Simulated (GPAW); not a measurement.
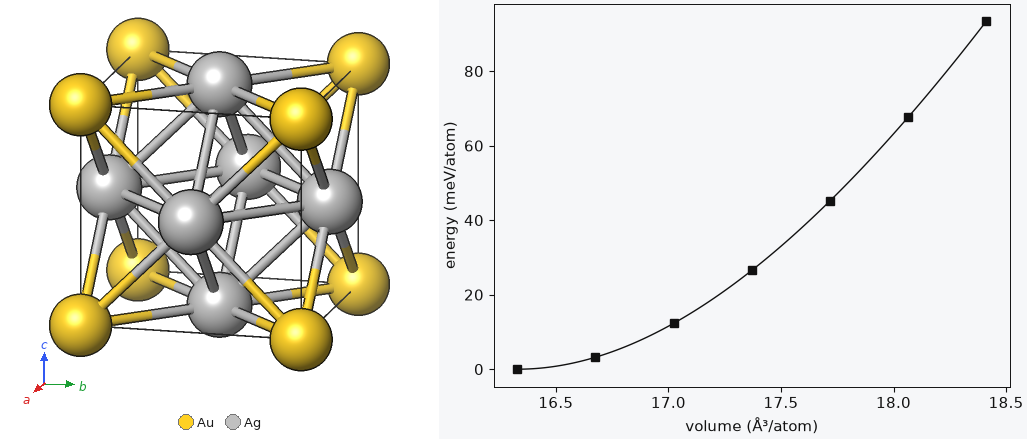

The picture above shows the energy against volume for Ag₃Au, space group Pm-3m (No. 221). The conventional cell is drawn beside the plot.

Structure:
```xyz
4
Lattice="4.1111 0.0000 0.0000 0.0000 4.1111 0.0000 0.0000 0.0000 4.1111" Properties=species:S:1:pos:R:3 pbc="T T T"
Au    0.0000    0.0000    0.0000
Ag    2.0555    2.0555    0.0000
Ag    0.0000    2.0555    2.0555
Ag    2.0555    0.0000    2.0555
```

Computed with GPAW 26.7.0: PAW DFT in plane waves, on a grid or in atomic orbitals, no spin polarisation; energies at scaled volumes of the given cell, shape and fractions fixed, counted from the fit's minimum, third-order Birch-Murnaghan fit. Level: LDA.

k mesh 5×5×5; occupations Fermi–Dirac; smearing width 0.05 eV; potentials GPAW PAW data sets (gpaw data 1.2.1); wave cutoff 600 eV; program settings basis pw.

From this curve and the settings, what does the calculation give for the pressure at the same points?

The pressure falls from −0.03 GPa at volume 16.33 Å³/atom to −12.60 GPa at 18.41 Å³/atom.

```tsv
volume (Å³/atom)	pressure (GPa)
16.33	-0.03
16.68	-2.93
17.02	-5.47
17.37	-7.66
17.72	-9.56
18.07	-11.20
18.41	-12.60
```

Keep in mind: the fit and the printed pressures don't fully agree, or the minimum lies near the end of the range; spin-orbit coupling left out, heavy elements.

Timing: the LDA equation of state behind this (4 atoms in its input) took 2.5 min of wall time on one thread of Arm Neoverse V2. The host was shared with other jobs.
